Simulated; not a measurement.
# Relaxation around Zn on the Al site in Al₂ZnS₄

Zn on the Al site in Al₂ZnS₄, a crystal with space group Fd3̄m: charge state −1, in a supercell of 56 atoms. The atoms were relaxed with PBEsol.

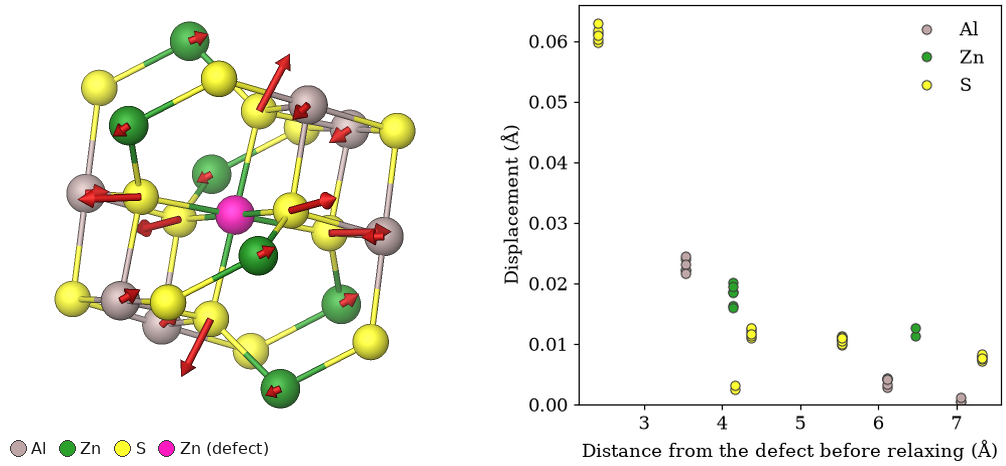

Left: the surroundings of the defect before relaxing, with arrows 24 times as long as the displacements. Right: how far each other atom moves.

The nearest neighbours of the Zn atom are six S. Their distance from it grows from 2.41 to 2.47 Å on average. The largest displacement of another atom is 0.06 Å; beyond 5.0 Å, half the shortest distance between a defect and its periodic image, no atom moves by more than 0.02 Å.

Cost of the run (relaxation of atoms, PBEsol, Al15Zn9S32, 56 atoms, charge -1, k-mesh 1×1×1, cutoff 420 eV): 27 s of wall time on 4 threads of Intel Xeon 6975P-C (Granite Rapids), shared host.
